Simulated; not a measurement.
Geometry relaxation of Ti

The run: geometry relaxation of Ti (Im-3m, 6 atoms in the cell). Method and program: DFT r2SCAN, scalar-relativistic, plane waves, PAW, no spin polarisation.

The structure derives from an entry of the Crystallography Open Database. It belongs to a series of runs on one base structure; here: 0 of 6 Ti sites taken by Hf, cell and atoms relaxed. Figures and captions count atoms from 1; the log counts them from 0 in places.

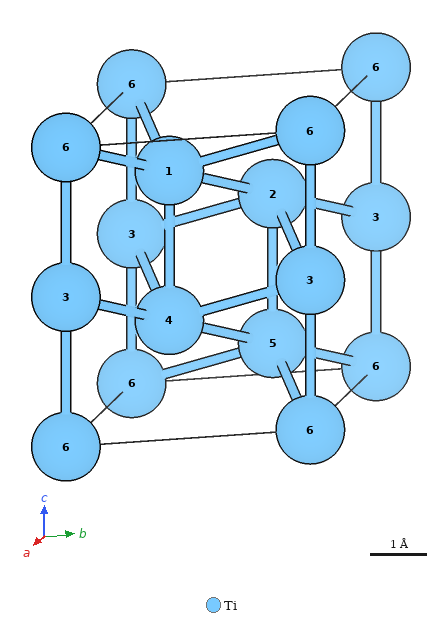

*The structure as given in the input (ball-and-stick view of the cell of the calculation, seen at an oblique angle; atoms are numbered from 1 in the order of the input). An atom can appear more than once, as a periodic image.*

## Input
```yaml
crystal:
  lattice:
    - [0.0, 3.2517897389, -3.2517897389]
    - [3.2517897389, -3.2517897389, 0.0]
    - [-3.2517897389, -3.2517897389, -3.2517897389]
  atoms:
    - { symbol: Ti, position: [0.6666666667, 0.3333333333, 0.8333333333] }
    - { symbol: Ti, position: [0.3333333333, 0.6666666667, 0.6666666667] }
    - { symbol: Ti, position: [0.0, 0.0, 0.5] }
    - { symbol: Ti, position: [0.6666666667, 0.3333333333, 0.3333333333] }
    - { symbol: Ti, position: [0.3333333333, 0.6666666667, 0.1666666667] }
    - { symbol: Ti, position: [0.0, 0.0, 0.0] }
basis:
  ecutwfc: 500
kpoints:
  mp_grid: { grid: [12, 12, 6] }
hamiltonian:
  xc: r2scan
scf:
  occupations: { method: gaussian, width: 0.1 }
output:
  forces: true
  stress: true
  eigenvalues: true
relax:
  adjacent_minimum: "off"
  f_tol: 0.015
  max_steps: 60
  cell: { stress_tol: 0.15 }
```

Machine: 1 thread of Arm Neoverse V1, 24 GiB of memory available, shared host.

Launch command:
```bash
dft run input.yaml --threads 1 --pin off --max-ram 2560MiB --backend cpu --events-out ev --progress --plain --runs-dir out
```

## What the program printed
```
Engine: dft, aarch64-unknown-linux-gnu
Pseudopotentials: kind: paw
Pseudopotential: Ti, paw, valence charge 12, recommended cutoff 500 eV (meta_gga), Ti.paw
Functional definition: r2SCAN
  parameter k0 = 0.174
  parameter k1 = 0.065
  parameter a1 = 4.9479
  exchange = r2scan_x(k0 = k0, k1 = k1, a1 = a1)
  correlation = r2scan_c
Crystal: 6 atoms, lattice volume = 103.155 Å³
Basis set: ecut = 500 eV, 2643 PW (Γ), exchange–correlation on 144×144×180 points (64 copies of the dense FFT grid, shifted against one another)
Bands: 44, of which v1, the nominal top of the filled ones, is band 36 counted from 1 (35 counted from 0)
Symmetry: 72 space group operations
Space group: Im-3m (ITA 229), of the structure as read, at distance tolerance 4.7e-5 Å
k-points: 100 of 864
Non-local potential: Ti, projectors of the file, l = 0: 3, l = 1: 2, l = 2: 3, l = 3: 1
PAW form: soft (Blöchl's): semilocal exchange-correlation on the pseudo side does not see the compensation charge
PAW frozen core: Ti, regenerated for the run's functional (the file was generated under x = pbe(κ = 0.804, μ = 0.2195149727645171), c = pbe(β = 0.06672455060314922))
PAW one-centre angular grid: Ti, 590 points (default); XC on 160 Gauss nodes
Initial density: superposition of atomic densities (neutral atoms: chi_scale 0, normalization atom), corrected by the library's trained network
Initial wavefunctions: pseudopotential atomic-orbital guess
Functional: x = r2scan, c = r2scan; τ floored in thin density (d = 2e-4 eV/Å³)
SCF iter   1: F=—  HF=-15025.303767 eV  |F-HF|=—  |Δ(HF+E_count)|=         —  Δρ=1.42e-2  dr2=1.76e-1  dr2_τ=4.16e-2  ethr=1.77e-3  ⟨swp⟩=5.5  Hψ=17120  notcnv=0
preconditioner: auto → Kerker (q_TF=auto, 2.570 Å⁻¹)  [metal: Δε(μ)=0.008 eV  Ē_g=2.585 eV  σ=0.100 eV  W_gap=0.04  n_scr=22 (ndim 8)  ℏωp=17.9 eV  f_vac=0.000  D(μ)=12.23/eV (n_scr^D=170)]
SCF iter   2: F=—  HF=-15025.433402 eV  |F-HF|=—  |Δ(HF+E_count)|=   1.30e-1  Δρ=5.02e-3  dr2=2.29e-2  dr2_τ=1.81e-3  ethr=2.44e-4  ⟨swp⟩=2.1  Hψ=8904  notcnv=0  defer=99
SCF iter   3: F=—  HF=-15025.433144 eV  |F-HF|=—  |Δ(HF+E_count)|=   2.58e-4  Δρ=1.68e-3  dr2=1.62e-3  dr2_τ=2.99e-4  ethr=3.18e-5  ⟨swp⟩=2.7  Hψ=7513  notcnv=0  defer=99
SCF iter   4: F=—  HF=-15025.434983 eV  |F-HF|=—  |Δ(HF+E_count)|=   1.84e-3  Δρ=5.68e-4  dr2=2.46e-4  dr2_τ=7.62e-6  ethr=2.25e-6  ⟨swp⟩=3.0  Hψ=7946  notcnv=0  defer=99
SCF iter   5: F=—  HF=-15025.435119 eV  |F-HF|=—  |Δ(HF+E_count)|=   1.36e-4  Δρ=1.14e-4  dr2=1.01e-5  dr2_τ=3.04e-7  ethr=3.41e-7  ⟨swp⟩=2.2  Hψ=6136  notcnv=0  defer=99
SCF iter   6: F=—  HF=-15025.435086 eV  |F-HF|=—  |Δ(HF+E_count)|=   3.29e-5  Δρ=2.39e-5  dr2=4.60e-7  dr2_τ=1.50e-8  ethr=1.41e-8  ⟨swp⟩=2.0  Hψ=5536  notcnv=0  defer=99
SCF iter   7: F=-15025.435086 eV  HF=-15025.435086 eV  |F-HF|=6.87e-9  |Δ(HF+E_count)|=   2.34e-7  Δρ=3.55e-6  dr2=6.98e-9  dr2_τ=4.55e-10  ethr=1.39e-10  ⟨swp⟩=9.1  Hψ=16431  notcnv=0
SCF 1 converged in 7 iterations: F = -15025.435086 eV  dr2 = 6.98e-9
  greatest PAW one-centre occupation: 1.000 electrons in one spin orbital (limit 2), on the Ti atom at site 5 (counted from 0), in its partial waves of l = 1
relax step   1: F+E_penalty+E_count = -15025.43508615 eV  Δ(F+E_penalty+E_count) = +0.000e0 eV  max|allowed force component| = 8.362e-27 eV/Å  Δτ_max = 0.0000 Å  P = +0.055 GPa  Ω = 103.155 Å³  (7 SCF iters, dr2 threshold 1.00e-7 eV, accepted)
Initial density: handed on by an earlier stage of this run
Initial wavefunctions: pseudopotential atomic-orbital guess (no wavefunctions were taken with the density)
iter 1 solved again at ethr=6.21e-7 eV; its pass at ethr=3.10e-3 eV (dr2=4.47e-4 eV) is discarded
SCF iter   1: F=—  HF=-15025.435088 eV  |F-HF|=—  |Δ(HF+E_count)|=         —  Δρ=3.66e-6  dr2=7.11e-9  dr2_τ=4.70e-10  ethr=6.21e-7  ⟨swp⟩=2.6  Hψ=26183  notcnv=0
eigensolver tolerance schedule: the retry pair's looser diagonalisation over-reported the residual by 62939.52 of it (diagonalisation noise at an unbounded share of the residual, at the tolerance the schedule requests for it); recorded, not acted on — ethr = c·dr2/N_el stays at c = 1.0e-1
preconditioner: auto → Kerker (q_TF=auto, 2.570 Å⁻¹)  [metal: Δε(μ)=0.005 eV  Ē_g=2.524 eV  σ=0.100 eV  W_gap=0.03  n_scr=22 (ndim 8)  ℏωp=17.9 eV  f_vac=0.000  D(μ)=12.40/eV (n_scr^D=170)]
SCF iter   2: F=—  HF=-15025.435086 eV  |F-HF|=—  |Δ(HF+E_count)|=   1.87e-6  Δρ=2.34e-6  dr2=2.91e-9  dr2_τ=4.74e-11  ethr=9.87e-12  ⟨swp⟩=2.9  Hψ=9027  notcnv=0
SCF iter   3: F=-15025.435086 eV  HF=-15025.435086 eV  |F-HF|=5.09e-11  |Δ(HF+E_count)|=   3.62e-9  Δρ=6.46e-7  dr2=2.76e-10  dr2_τ=1.66e-11  ethr=1.00e-12  ⟨swp⟩=3.7  Hψ=15845  notcnv=0
SCF 2 converged in 3 iterations: F = -15025.435086 eV  dr2 = 2.76e-10
relax step   2: F+E_penalty+E_count = -15025.43508615 eV  Δ(F+E_penalty+E_count) = -2.679e-9 eV  max|allowed force component| = 4.231e-27 eV/Å  Δτ_max = 0.0000 Å  P = +0.054 GPa  Ω = 103.155 Å³  stress off target by 6.29e-2 GPa  SCF on the basis re-selected at this cell (its energy is not comparable with the rows above)  (3 SCF iters)
```

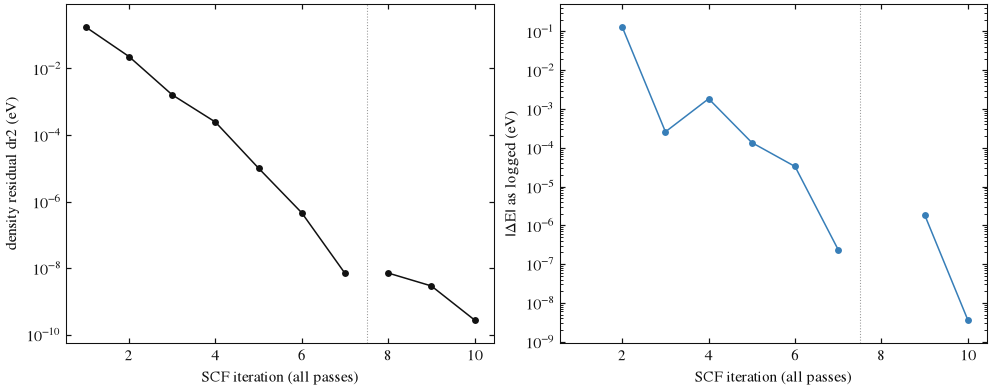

*Convergence of the self-consistent field: density residual dr2 and size of the energy change against the SCF iteration. The dotted lines part the SCF passes of the relaxation: geometry steps, rejected trials and re-solves on a re-selected basis.*

The passes take 7 and 3 iterations.

```
basis re-selected at this cell: Δ(F+E_penalty+E_count) = -2.679e-9 eV, ΔP = -0.000 GPa vs the last step (what re-selecting the basis moved, of the pressure what is left beyond the Pulay correction that the steps carried, after the strain that the cell walked since its last selection, with what the two solves' SCF thresholds leave and, on support functions, any second-order correction that the steps lacked; it is no measure of the basis error at this ecutwfc). This SCF's stress stands 6.29e-2 GPa from its target on what of the cell is left free (relax.cell.stress_tol is 1.50e-1 GPa) and its largest allowed force component is 4.23e-27 eV/Å (relax.f_tol is 1.50e-2 eV/Å): within both
SCF converged after 3 iterations
Free energy (F): -15025.435086 eV
Harris-Foulkes:  -15025.435086 eV  (|F-HF|=5.09e-11)
Internal energy: -15025.373084 eV  (E = F + TS)
E sigma→0 (E₀):  -15025.404085 eV
Entropy (-TS):   -0.062002 eV (-10.334 meV/atom)
Fermi energy:    13.293577 eV
--- Per-component energies (eV) ---
  E_band       = -1008.836601
  E_kinetic    = 1636.751174
  E_local      = -4824.615371  (includes V_loc(G=0)·N_el)
  E_nonlocal   = 45.502560
  E_hartree    = 1978.583072
  E_xc         = -556.944671
  E_vxc        = -796.276040  (∫ρ·V_xc dr)
  E_paw        = -6341.306186  (= ΣΔE_a)
  E_vpaw       = -1082.266333  (= ΣTr[D̂ρ^β])
  E_aug_tail   = 0.000539  (compensation charges beyond the density's cutoff)
  E_vtau       = 54.899636  (kinetic-family band-sum trace: ∫τ·v_τ [+ j·A + Jᵃ·Aᵃ] dr)
  E_ewald      = -6961.823457
  E_core_change = -1.520743  (= ΣΔE_core)
  E_smearing   = -0.062002  (= −TS)
  E_closure    = -0.000000  (closes the sum)
  Σ components = -15025.435086   (vs F -15025.435086, Δ=0.00e0)
--- Forces (eV/Å), atoms counted from 1 ---
  atom   1  Ti    -0.00000000    -0.00000000    -0.00000000
  atom   2  Ti     0.00000000     0.00000000     0.00000000
  atom   3  Ti     0.00000000     0.00000000     0.00000000
  atom   4  Ti    -0.00000000    -0.00000000    -0.00000000
  atom   5  Ti     0.00000000     0.00000000    -0.00000000
  atom   6  Ti     0.00000000     0.00000000    -0.00000000
  max |Σ_I F_I| component: 4.61e-27 eV/Å
--- Stress (GPa, compression-positive) ---
        0.054482      -0.008418      -0.008418
       -0.008418       0.054482      -0.008418
       -0.008418      -0.008418       0.054482
  P = ⅓ Tr σ = 0.0545 GPa (0.545 kbar)
--- Band table (eV; the first three rows and the last of 100) ---
  k-point 0: bands = ["-45.6192", "-45.4891", "-45.4891", "-45.4590", "-45.4590", "-45.3791", "-20.9642", "-20.9642", "-20.8906", "-20.8906", "-20.8906", "-20.8906", "-20.8857", "-20.8851", "-20.8851", "-20.5624", "-20.5624", "-20.5624", "-20.5624", "-20.4885", "-20.4885", "-20.4005", "-20.4000", "-20.4000", "6.9048", "10.9920", "10.9920", "11.3547", "11.3547", "12.3378", "12.3378", "12.6690", "12.6690", "12.6690", "12.6690", "12.7722", "12.7722", "12.7722", "12.7722", "14.4370", "14.4393", "14.4393", "16.2405", "16.2405"]
  k-point 1: bands = ["-45.6128", "-45.5116", "-45.4744", "-45.4647", "-45.4476", "-45.3835", "-20.9468", "-20.9159", "-20.9073", "-20.9073", "-20.8883", "-20.8883", "-20.8588", "-20.8588", "-20.8577", "-20.6241", "-20.6241", "-20.5351", "-20.5092", "-20.5092", "-20.5041", "-20.4373", "-20.4037", "-20.4037", "7.0721", "10.3260", "11.0798", "11.0798", "12.1735", "12.2581", "12.4524", "12.4524", "12.6166", "12.6166", "12.7339", "12.7339", "12.7538", "13.0504", "13.0504", "14.3769", "14.3769", "14.5764", "16.1987", "16.1987"]
  k-point 2: bands = ["-45.5950", "-45.5396", "-45.4672", "-45.4660", "-45.4314", "-45.3957", "-20.9110", "-20.9110", "-20.8963", "-20.8963", "-20.8700", "-20.8124", "-20.8124", "-20.8111", "-20.7812", "-20.6899", "-20.6899", "-20.6325", "-20.5744", "-20.5374", "-20.4667", "-20.4667", "-20.4151", "-20.4151", "7.5572", "9.2680", "11.3287", "11.3287", "12.1007", "12.1007", "12.4161", "12.5767", "12.5767", "12.6027", "12.6943", "12.6943", "13.4252", "13.4252", "13.5241", "14.1734", "14.1734", "14.9866", "15.8297", "16.1311"]
  k-point 99: bands = ["-45.4827", "-45.4827", "-45.4827", "-45.4827", "-45.4827", "-45.4827", "-20.9433", "-20.9433", "-20.9433", "-20.9433", "-20.9433", "-20.9433", "-20.6649", "-20.6649", "-20.6649", "-20.6649", "-20.6649", "-20.6649", "-20.4920", "-20.4920", "-20.4920", "-20.4920", "-20.4920", "-20.4920", "10.8782", "10.8782", "10.8782", "10.8782", "10.8782", "10.8782", "12.8496", "12.8496", "12.8496", "12.8496", "12.8496", "12.8496", "13.7197", "13.7197", "13.7197", "13.7197", "13.7197", "13.7197", "15.5289", "15.5289"]
--- Relaxed structure (1 steps of the walk, 1 accepted, 1 SCFs on fresh bases) ---
  F+E_penalty+E_count = -15025.43508615 eV   max|allowed force component| = 4.231e-27 eV/Å   (the final SCF, on the basis selected at the relaxed cell)
  cell:  # Å, volume = 103.1546 Å³
    - [0.0, 3.2517897389, -3.2517897389]
    - [3.2517897389, -3.2517897389, 0.0]
    - [-3.2517897389, -3.2517897389, -3.2517897389]
  atoms:
    - { symbol: Ti, position: [0.6666666666666667, 0.33333333333333337, 0.8333333333333333] }
    - { symbol: Ti, position: [0.3333333333333333, 0.6666666666666666, 0.6666666666666666] }
    - { symbol: Ti, position: [0.0, 0.0, 0.5] }
    - { symbol: Ti, position: [0.6666666666666666, 0.3333333333333333, 0.3333333333333333] }
    - { symbol: Ti, position: [0.3333333333333333, 0.6666666666666666, 0.16666666666666657] }
    - { symbol: Ti, position: [0.0, 0.0, -0.0] }
```

## Trajectory as extended XYZ (Å, eV, eV/Å), 2 frames, from step=1 to step=2
```
6
Lattice="0.0000 3.2518 -3.2518 3.2518 -3.2518 0.0000 -3.2518 -3.2518 -3.2518" Properties=species:S:1:pos:R:3:forces:R:3 step=1 energy=-15025.43509 pressure_GPa=0.05
Ti   -1.6259   -1.6259   -4.8777    0.0000   0.0000   0.0000
Ti    0.0000   -3.2518   -3.2518    0.0000   0.0000   0.0000
Ti   -1.6259   -1.6259   -1.6259    0.0000   0.0000   0.0000
Ti    0.0000    0.0000   -3.2518    0.0000   0.0000   0.0000
Ti    1.6259   -1.6259   -1.6259    0.0000   0.0000   0.0000
Ti    0.0000    0.0000    0.0000    0.0000   0.0000   0.0000
6
Lattice="0.0000 3.2518 -3.2518 3.2518 -3.2518 0.0000 -3.2518 -3.2518 -3.2518" Properties=species:S:1:pos:R:3:forces:R:3 step=2 energy=-15025.43509 pressure_GPa=0.05
Ti   -1.6259   -1.6259   -4.8777    0.0000   0.0000   0.0000
Ti    0.0000   -3.2518   -3.2518    0.0000   0.0000   0.0000
Ti   -1.6259   -1.6259   -1.6259    0.0000   0.0000   0.0000
Ti    0.0000    0.0000   -3.2518    0.0000   0.0000   0.0000
Ti    1.6259   -1.6259   -1.6259    0.0000   0.0000   0.0000
Ti    0.0000    0.0000    0.0000    0.0000   0.0000   0.0000
```

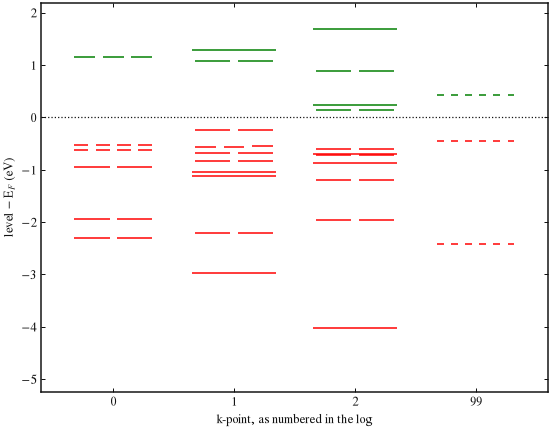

*Kohn–Sham levels near the Fermi level (dotted) at the few k-points that the log prints; levels within 0.02 eV of each other stand side by side.*

The system is metallic on the full mesh.

## Key numbers

- outcome: converged
- space group (tolerance 0.01 Å): Im-3m (229)
- electrons treated: 72
- free energy: −15025.4351 eV
- Fermi energy: 13.294 eV
- gap on the k-point mesh: none (metallic)
- pressure: 0.05 GPa
- final volume: 103.15 Å³
- largest force (length of the vector) at the end: under 0.001 eV/Å
- final cell: a = 4.599 Å, b = 4.599 Å, c = 5.632 Å, α = 90.00°, β = 90.00°, γ = 120.00°
- wall time: 2.3 min
- peak memory: 0.85 GiB
